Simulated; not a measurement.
# B on the Be site in LiBeBO₃: how the atoms around it move

B on the Be site in LiBeBO₃, a crystal with space group P1̄: neutral, in a supercell of 96 atoms whose total spin moment was set to 1 μB. The atoms were relaxed with PBEsol.

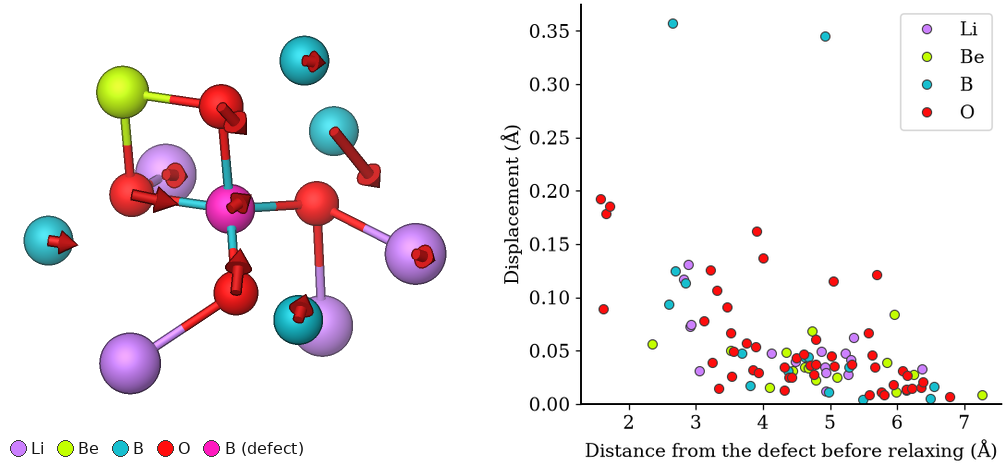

Left: the surroundings of the defect before relaxing, with arrows 4 times as long as the displacements. Right: how far each other atom moves.

The nearest neighbours of the B atom are four O. Their distance from it shrinks from 1.64 to 1.50 Å on average. B itself leaves the site's centre by 0.11 Å. The largest displacement of another atom is 0.36 Å; beyond 4.6 Å, half the shortest distance between a defect and its periodic image, no atom moves by more than 0.35 Å.

Run time: 3.1 min on 4 threads of Arm Neoverse V1, shared host (relaxation of atoms, PBEsol, spin-polarised, Li16Be15B17O48, 96 atoms, k-mesh 1×1×1, cutoff 420 eV).
